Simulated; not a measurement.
# SnO₂: zone-centre modes as displacements

Cassiterite (SnO₂, space group P4₂/mnm, No. 136). The arrows show how the atoms move in three of the vibrations at the zone centre; half a period later all arrows turn round. Modes computed with PBE by linear response (a plane-wave cutoff of 420 eV and 6 × 6 × 8 k-points), at the computed lattice constants.

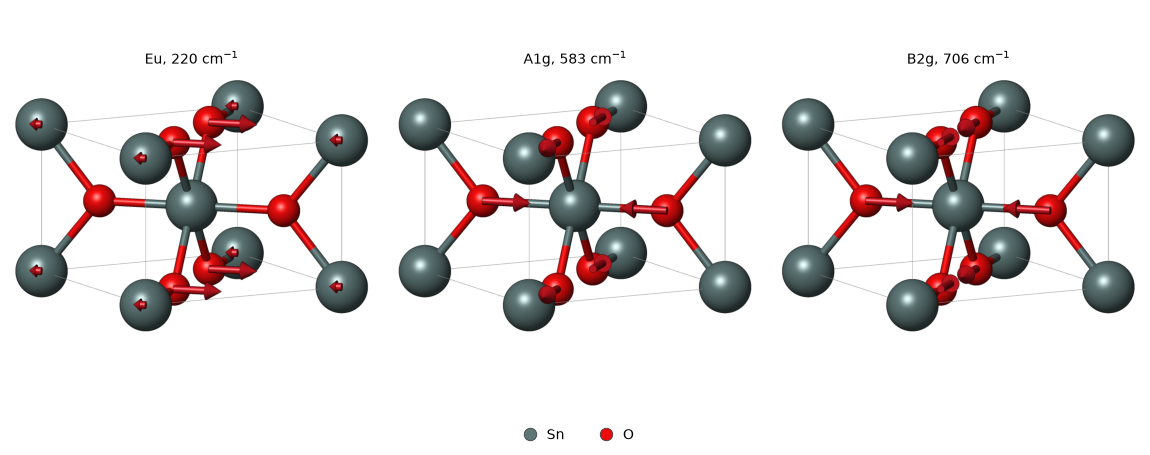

The Eu mode at 220 cm⁻¹ is twofold, so the motion can also point elsewhere; in it O has 80 % of the kinetic energy. The A1g mode at 583 cm⁻¹: the Sn atoms stay at rest and the O atoms move. The B2g mode at 706 cm⁻¹: the Sn atoms stay at rest and the O atoms move.

Cost of the run (DFPT phonons, PBE, SnO2, 6 atoms, k-mesh 6×6×8, cutoff 420 eV): 35 s of wall time on 4 threads of Arm Neoverse V1, shared host.
